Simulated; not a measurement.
Single-point calculation, with input and output: Li3F3

System: Li3F3 ((LiF)3 ring).
Method: RKS LC-wPBE with omega 0.2 1/bohr/def2-TZVP.

The geometry comes from this level: B3LYP-D4/def2-TZVP.

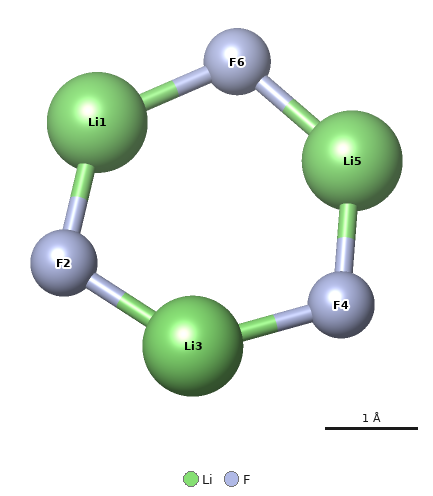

The input geometry (ball-and-stick view, seen at a tilt; atoms are numbered from 1 in the order of the input). Sticks mark near contacts. Bond lengths as drawn: F–Li 1.71 Å.

Input:
```yaml
crystal:
  periodic: [false, false, false]
  atoms:
    - {symbol: Li, position_ang: [1.348412, 0.900952, 0.168937]}
    - {symbol: F, position_ang: [-0.025188, 1.450742, 1.018223]}
    - {symbol: Li, position_ang: [-1.371568, 0.433488, 0.767647]}
    - {symbol: F, position_ang: [-1.465932, -0.979474, -0.183661]}
    - {symbol: Li, position_ang: [0.023171, -1.334450, -0.936602]}
    - {symbol: F, position_ang: [1.491115, -0.471268, -0.834553]}
basis:
  gaussian: {orbitals: def2-TZVP, initial_orbitals: start.molden}
hamiltonian: {xc: {name: LC-wPBE, parameters: {omega: 0.2/bohr}}}
scf: {omitted_lower_state_checks: [starts]}
output: {orbitals: {seedname: orbitals}}
```

Run on 4 threads of Arm Neoverse V1, 23 GiB of memory available, shared host.

Run as:
```bash
dft run in.yaml --threads 4 --pin off --events-out ev --progress --plain --max-ram 3916MiB
```

What the program printed:
```
Functional definition: LC-wPBE
  name "LC-wPBE"
  cite "Vydrov & Scuseria, J. Chem. Phys. 125, 234109 (2006) doi:10.1063/1.2409292"
  cite "Heyd & Scuseria, J. Chem. Phys. 120, 7274 (2004) doi:10.1063/1.1668634"
  cite "Ernzerhof & Perdew, J. Chem. Phys. 109, 3313 (1998) doi:10.1063/1.476928"
  cite "Perdew, Burke & Ernzerhof, Phys. Rev. Lett. 77, 3865 (1996) doi:10.1103/PhysRevLett.77.3865"
  parent pbe
  parameter omega = 0.4/bohr
  exchange = pbe_x_sr(omega) + exact_x_lr(omega)
  correlation = pbe_c
  with omega = 0.2/bohr from the input
these checks for a lower state are left out or cut short: starts
855 factors; their error is unknown
153 factors; integrals over basis functions are off by at most 1.2e-5 eV
mean field evaluation 1: about -8770.4265 eV, gradient 1.1e1 eV
mean field evaluation 2: about -8770.5337 eV, gradient 1.1e-1 eV
mean field evaluation 4: about -8770.5263 eV, gradient 9.7e-5 eV
mean field -8770.52634413 eV, -322.3108982704 hartree, gradient 1.3e-5 eV, S^2 0.000000; 0 other end points of the search recorded, 0 dependent functions left out
reference -8770.52634417 eV, -322.3108982718 hartree; 18, 18 occupied and 117, 117 virtual orbitals, 855 factors
Total energy: -8770.52634417 eV, -322.3108982718 hartree
Checks for a lower state left out: starts
```

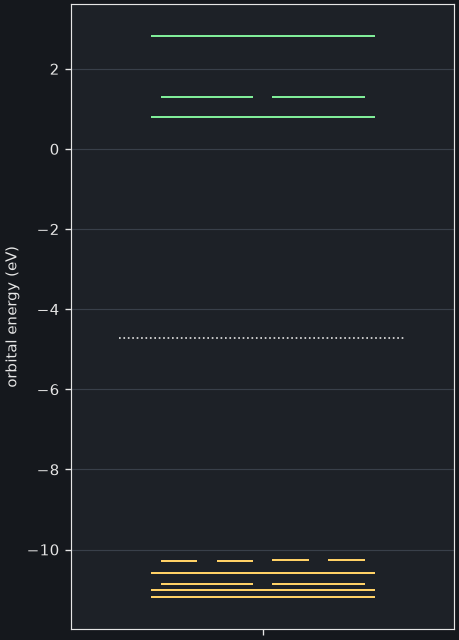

Orbital energies near the frontier; the dotted line parts filled from empty levels, and levels within 0.02 eV of each other stand side by side. Highest filled −10.26 eV, lowest empty 0.80 eV, 11.06 eV apart.

Key numbers:

- outcome: converged
- total energy: −8770.5263 eV
- SCF solution under orbital rotations: stable
- HOMO: −10.26 eV
- LUMO: 0.80 eV
- wall time: 0.95 s (CPU time 3.1 s)
- peak memory: 0.15 GiB
